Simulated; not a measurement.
Run report: NaAl18As18, geometry relaxation (part 1 of 5)

The run: geometry relaxation of NaAl18As18 (defect cell, 37 atoms in the cell). Method and program: DFT PBE, scalar-relativistic, plane waves, PAW, spin-polarised.

The structure derives from a Materials Project entry. It belongs to a series of runs on one base structure; here: Na interstitial, charge +0, atoms relaxed at the host's cell.

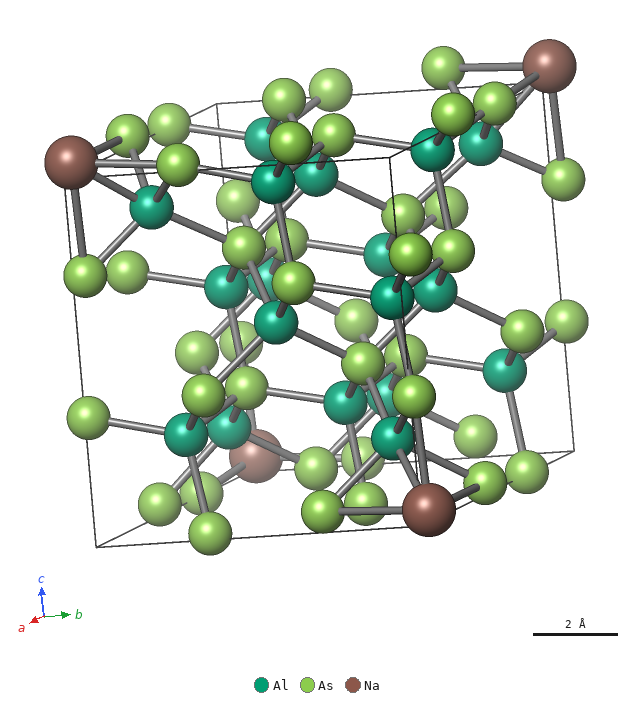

The input geometry (ball-and-stick view of the cell of the calculation, seen slightly off an axis; bonded neighbours outside the cell are drawn too). An atom can appear more than once, as a periodic image.

Input
```yaml
crystal:
  lattice:
    - [6.0624807897, -3.5001749159, 6.6411715153]
    - [0.0, 7.0003498318, 6.6411715153]
    - [-6.0624807897, -3.5001749159, 6.6411715153]
  atoms:
    - { symbol: Al, position: [0.222453929, 0.222453929, 0.5557872623] }
    - { symbol: Al, position: [0.8891205957, 0.5557872623, 0.5557872623] }
    - { symbol: Al, position: [0.5557872623, 0.222453929, 0.222453929] }
    - { symbol: Al, position: [0.8921755734, 0.2076309427, 0.8886226286], spin: 0.1 }
    - { symbol: Al, position: [0.222453929, 0.5557872623, 0.222453929] }
    - { symbol: Al, position: [0.5557872623, 0.8891205957, 0.5557872623] }
    - { symbol: Al, position: [0.8830184947, 0.8800900901, 0.2213424749], spin: 0.1 }
    - { symbol: Al, position: [0.5557872623, 0.5557872623, 0.8891205957] }
    - { symbol: Al, position: [0.2122354078, 0.8999380863, 0.882356185], spin: 0.1 }
    - { symbol: Al, position: [0.6113428179, 0.2780094846, 0.6113428179] }
    - { symbol: Al, position: [0.2780094846, 0.6113428179, 0.6113428179] }
    - { symbol: Al, position: [0.9446761512, 0.2780094846, 0.2780094846] }
    - { symbol: Al, position: [0.2780094846, 0.2780094846, 0.9446761512] }
    - { symbol: Al, position: [0.6113428179, 0.6113428179, 0.2780094846] }
    - { symbol: Al, position: [0.9446761512, 0.9446761512, 0.6113428179] }
    - { symbol: Al, position: [0.2780094846, 0.9446761512, 0.2780094846] }
    - { symbol: Al, position: [0.9446761512, 0.6113428179, 0.9446761512] }
    - { symbol: Al, position: [0.6113428179, 0.9446761512, 0.9446761512] }
    - { symbol: As, position: [0.3473238488, 0.3473238488, 0.6806571821] }
    - { symbol: As, position: [0.0139905154, 0.6806571821, 0.6806571821] }
    - { symbol: As, position: [0.6806571821, 0.3473238488, 0.3473238488] }
    - { symbol: As, position: [0.0051729044, 0.3548639454, 0.0183674111], spin: 0.1 }
    - { symbol: As, position: [0.3473238488, 0.6806571821, 0.3473238488] }
    - { symbol: As, position: [0.6806571821, 0.0139905154, 0.6806571821] }
    - { symbol: As, position: [0.0114285, 0.0170295694, 0.3526756842], spin: 0.1 }
    - { symbol: As, position: [0.6806571821, 0.6806571821, 0.0139905154] }
    - { symbol: As, position: [0.3496400704, 0.019885277, 0.0128708799], spin: 0.1 }
    - { symbol: As, position: [0.7362127377, 0.4028794043, 0.7362127377] }
    - { symbol: As, position: [0.4028794043, 0.7362127377, 0.7362127377] }
    - { symbol: As, position: [0.069546071, 0.4028794043, 0.4028794043] }
    - { symbol: As, position: [0.4028794043, 0.4028794043, 0.069546071] }
    - { symbol: As, position: [0.7362127377, 0.7362127377, 0.4028794043] }
    - { symbol: As, position: [0.0695572373, 0.0729329355, 0.7469322793], spin: 0.1 }
    - { symbol: As, position: [0.4028794043, 0.069546071, 0.4028794043] }
    - { symbol: As, position: [0.068447413, 0.7357424623, 0.0684829841], spin: 0.1 }
    - { symbol: As, position: [0.7261140151, 0.0727833308, 0.0568303425], spin: 0.1 }
    - { symbol: Na, position: [0.0711005915, 0.0614592659, 0.0549623576], spin: 0.1 }
  host:
    lattice:
      - [4.0416538598, 0.0, 0.0]
      - [-2.0208269299, 3.5001749159, 0.0]
      - [0.0, 0.0, 6.6411715153]
    atoms:
      - { symbol: Al, position: [0.3333333333, 0.6666666667, 0.0006951204] }
      - { symbol: Al, position: [0.6666666667, 0.3333333333, 0.5006951204] }
      - { symbol: As, position: [0.3333333333, 0.6666666667, 0.3753048796] }
      - { symbol: As, position: [0.6666666667, 0.3333333333, 0.8753048796] }
basis:
  ecutwfc: 420
  xc_grid: 2
kpoints:
  mp_grid: { grid: [2, 2, 2], shift: [0.5, 0.5, 0.5] }
hamiltonian:
  xc: pbe
scf:
  occupations: { method: gaussian, width: 0.01 }
output:
  forces: true
  stress: false
  eigenvalues: true
  populations: true
  charged_corrections:
    defect_position: [0.05952381, 0.05952381, 0.05952381]
    epsilon: [[11.2462, 0.0, 0.0], [0.0, 11.2462, 0.0], [0.0, 0.0, 12.0316]]
magnetization:
  spin_polarized: true
relax:
  adjacent_minimum: "off"
  f_tol: 0.025
  max_steps: 45
```

Launched with:
```bash
dft run input.yaml --threads 4 --pin off --max-ram 10240MiB --backend cpu --events-out ev --progress --plain --runs-dir out
```

The program's output
```
Engine: dft, x86_64-unknown-linux-gnu
Pseudopotentials: kind: paw
Pseudopotential: Al, paw, valence charge 3, recommended cutoff 420 eV (normal), Al.paw
Pseudopotential: As, paw, valence charge 15, recommended cutoff 420 eV (normal), As.paw
Pseudopotential: Na, paw, valence charge 9, recommended cutoff 420 eV (normal), Na.paw
Functional definition: PBE
  parameter kappa = 0.804
  parameter beta = 0.06672455060314922
  exchange = pbe_x(kappa = kappa, mu = beta*pi^2/3)
  correlation = pbe_c(beta = beta)
Crystal: 37 atoms, lattice volume = 845.544 Å³
Basis set: ecut = 420 eV, 16469 PW (Γ), exchange–correlation on 144×144×144 points (8 copies of the dense FFT grid, shifted against one another)
Bands: 204, of which v1, the nominal top of the filled ones, is band 167 counted from 1 (166 counted from 0)
Symmetry: 1 space group operations
Space group: P1 (ITA 1), of the structure as read, at distance tolerance 9.5e-5 Å
Magnetic group: BNS 1.1 (UNI 1), of the structure as read, at distance tolerance 9.5e-5 Å
k-points: 4 of 8 (time reversal used)
Non-local potential: Al, projectors of the file, l = 0: 2, l = 1: 2, l = 2: 1
Non-local potential: As, projectors of the file, l = 0: 2, l = 1: 2, l = 2: 3, l = 3: 1
Non-local potential: Na, projectors of the file, l = 0: 3, l = 1: 2, l = 2: 1
PAW form: soft (Blöchl's): semilocal exchange-correlation on the pseudo side does not see the compensation charge
PAW one-centre angular grid: Al, 110 points (default); XC on 64 Gauss nodes
PAW one-centre angular grid: As, 590 points (default); XC on 64 Gauss nodes
PAW one-centre angular grid: Na, 110 points (default); XC on 64 Gauss nodes
Initial density: superposition of atomic densities (chi_scale 0.1, normalization cell, long waves kept (reshape's long-wave potential 0.13 eV rms))
Starting moments: Σ|m| = 1 μB on 10 of 37 sites
Initial wavefunctions: pseudopotential atomic-orbital guess
Functional: x = pbe(κ = 0.804, μ = 0.2195149727645171), c = pbe(β = 0.06672455060314922)
SCF iter   1: F=—  HF=-98590.993382 eV  |F-HF|=—  |Δ(HF+E_count)|=         —  Δρ=1.94e-2 (↑1.89e-2 ↓1.94e-2)  dr2=1.98e1  dr2_m=9.18e-2  M=0.769 μB ∫|m|=0.774 μB  β_m=0.30  ethr=3.10e-3  ⟨swp⟩=6.2  Hψ=6271  notcnv=0  defer=130
preconditioner: auto → Kerker (q_TF=auto, 2.336 Å⁻¹)  [metal: Δε(μ)=0.006 eV  Ē_g=8.483 eV  σ=0.010 eV  W_gap=0.34  n_scr=196 (ndim 8)  ℏωp=15.4 eV  f_vac=0.000  D(μ)=40.57/eV (n_scr^D=372)]
spin=Collinear: Kerker preconditioning applied to the charge; magnetization (m = ρ↑ − ρ↓) channel mixes plain (no charge-response kernel on spin).
SCF iter   2: F=—  HF=-98589.400123 eV  |F-HF|=—  |Δ(HF+E_count)|=    1.59e0  Δρ=1.51e-2 (↑1.48e-2 ↓1.51e-2)  dr2=1.28e1  dr2_m=4.68e-2  M=0.997 μB ∫|m|=1.003 μB  β_m=0.30  ethr=3.10e-3  ⟨swp⟩=1.0  Hψ=1880  notcnv=0  defer=172
preconditioner: auto → Resta (q_TF=auto, 2.336 Å⁻¹)  ε∞=4.3  [insulator: Δε(μ)=0.036 eV  Ē_g=8.424 eV  σ=0.010 eV  W_gap=0.99  n_scr=196 (ndim 8)  ℏωp=15.4 eV  f_vac=0.000  D(μ)=1.27/eV (n_scr^D=0)  ε∞_Penn≈4.3]
spin=Collinear: Resta preconditioning applied to the charge; magnetization (m = ρ↑ − ρ↓) channel mixes plain (no charge-response kernel on spin).
SCF iter   3: F=—  HF=-98586.517757 eV  |F-HF|=—  |Δ(HF+E_count)|=    2.88e0  Δρ=4.04e-3 (↑4.04e-3 ↓4.04e-3)  dr2=4.87e-1  dr2_m=2.44e-2  M=0.500 μB ∫|m|=0.509 μB  β_m=0.30  ethr=3.10e-3  ⟨swp⟩=3.2  Hψ=2804  notcnv=0  defer=172
SCF iter   4: F=—  HF=-98586.492871 eV  |F-HF|=—  |Δ(HF+E_count)|=   2.49e-2  Δρ=2.67e-3 (↑2.40e-3 ↓2.67e-3)  dr2=1.83e-1  dr2_m=1.24e-2  M=0.500 μB ∫|m|=0.510 μB  β_m=0.30  ethr=1.46e-4  ⟨swp⟩=2.8  Hψ=3267  notcnv=0  defer=254
SCF iter   5: F=—  HF=-98586.567376 eV  |F-HF|=—  |Δ(HF+E_count)|=   7.45e-2  Δρ=1.49e-3 (↑1.03e-3 ↓1.49e-3)  dr2=3.79e-2  dr2_m=6.32e-3  M=0.500 μB ∫|m|=0.511 μB  β_m=0.30  ethr=5.48e-5  ⟨swp⟩=3.2  Hψ=2782  notcnv=0  defer=254
SCF iter   6: F=—  HF=-98586.582188 eV  |F-HF|=—  |Δ(HF+E_count)|=   1.48e-2  Δρ=8.30e-4 (↑8.30e-4 ↓6.48e-4)  dr2=4.79e-3  dr2_m=3.20e-3  M=0.500 μB ∫|m|=0.513 μB  β_m=0.30  ethr=1.14e-5  ⟨swp⟩=3.2  Hψ=2800  notcnv=0  defer=254
SCF iter   7: F=—  HF=-98586.585196 eV  |F-HF|=—  |Δ(HF+E_count)|=   3.01e-3  Δρ=5.77e-4 (↑5.77e-4 ↓4.53e-4)  dr2=1.67e-3  dr2_m=1.60e-3  M=0.500 μB ∫|m|=0.515 μB  β_m=0.30  ethr=1.44e-6  ⟨swp⟩=3.0  Hψ=3010  notcnv=0  defer=254
Mixer restart at iter 7: flushing history
spin-set hold released at iteration 7 (site moments contracting): the magnetisation degrees of freedom join the quasi-Newton model from the next iteration; the mixer history was flushed
SCF iter   8: F=—  HF=-98586.585994 eV  |F-HF|=—  |Δ(HF+E_count)|=   7.98e-4  Δρ=4.11e-4 (↑4.11e-4 ↓3.31e-4)  dr2=1.03e-3  dr2_m=8.21e-4  M=0.500 μB ∫|m|=0.516 μB  β_m=0.64  ethr=5.01e-7  ⟨swp⟩=2.5  Hψ=2548  notcnv=0  defer=254
SCF iter   9: F=—  HF=-98586.587705 eV  |F-HF|=—  |Δ(HF+E_count)|=   1.71e-3  Δρ=6.61e-5 (↑6.61e-5 ↓4.83e-5)  dr2=1.21e-4  dr2_m=1.11e-5  M=0.500 μB ∫|m|=0.524 μB  β_m=0.66  ethr=3.08e-7  ⟨swp⟩=2.0  Hψ=2016  notcnv=0  defer=254
SCF iter  10: F=—  HF=-98586.587884 eV  |F-HF|=—  |Δ(HF+E_count)|=   1.79e-4  Δρ=4.11e-5 (↑4.11e-5 ↓2.62e-5)  dr2=4.89e-5  dr2_m=4.04e-6  M=0.500 μB ∫|m|=0.527 μB  β_m=0.83  ethr=3.63e-8  ⟨swp⟩=2.0  Hψ=2705  notcnv=0  defer=254
SCF iter  11: F=—  HF=-98586.587984 eV  |F-HF|=—  |Δ(HF+E_count)|=   9.94e-5  Δρ=1.45e-5 (↑1.45e-5 ↓6.77e-6)  dr2=7.55e-6  dr2_m=4.09e-7  M=0.500 μB ∫|m|=0.530 μB  β_m=0.90  ethr=4.69e-9  ⟨swp⟩=11.5  Hψ=8810  notcnv=0
SCF iter  12: F=—  HF=-98586.587990 eV  |F-HF|=—  |Δ(HF+E_count)|=   5.86e-6  Δρ=6.05e-6 (↑6.05e-6 ↓3.73e-6)  dr2=9.87e-7  dr2_m=8.07e-8  M=0.500 μB ∫|m|=0.532 μB  β_m=0.95  ethr=2.27e-9  ⟨swp⟩=5.4  Hψ=5622  notcnv=0
SCF iter  13: F=-98586.587992 eV  HF=-98586.587992 eV  |F-HF|=6.67e-8  |Δ(HF+E_count)|=   1.74e-6  Δρ=3.09e-6 (↑3.09e-6 ↓1.43e-6)  dr2=3.37e-7  dr2_m=1.81e-8  M=0.500 μB ∫|m|=0.532 μB  ethr=2.97e-10  ⟨swp⟩=3.9  Hψ=4994  notcnv=0
SCF 1 converged in 13 iterations: F = -98586.587992 eV  dr2 = 3.37e-7
  greatest PAW one-centre occupation: 0.999 electrons in one spin orbital (limit 2), on the Na atom at site 36 (counted from 0), in its partial waves of l = 0
relax step   1: F+E_penalty+E_count = -98586.58799161 eV  Δ(F+E_penalty+E_count) = +0.000e0 eV  max|allowed force component| = 2.705e0 eV/Å  Δτ_max = 0.0000 Å  (13 SCF iters, dr2 threshold 1.56e-5 eV, accepted)
Initial density: handed on by an earlier stage of this run
Starting moments: Σ|m| = 1 μB on 10 of 37 sites; this step starts from the density that it was given
Initial wavefunctions: those handed on with the density
iter 1 solved again at ethr=6.06e-5 eV; its pass at ethr=3.10e-3 eV (dr2=2.02e-1 eV) is discarded
```

The PBE relaxation behind this (37 atoms in its input) needed 8.4 min on 4 threads of Intel Xeon 6975P-C (Granite Rapids), with a peak memory of 5.2 GiB. The machine was shared, and the program was a development build.
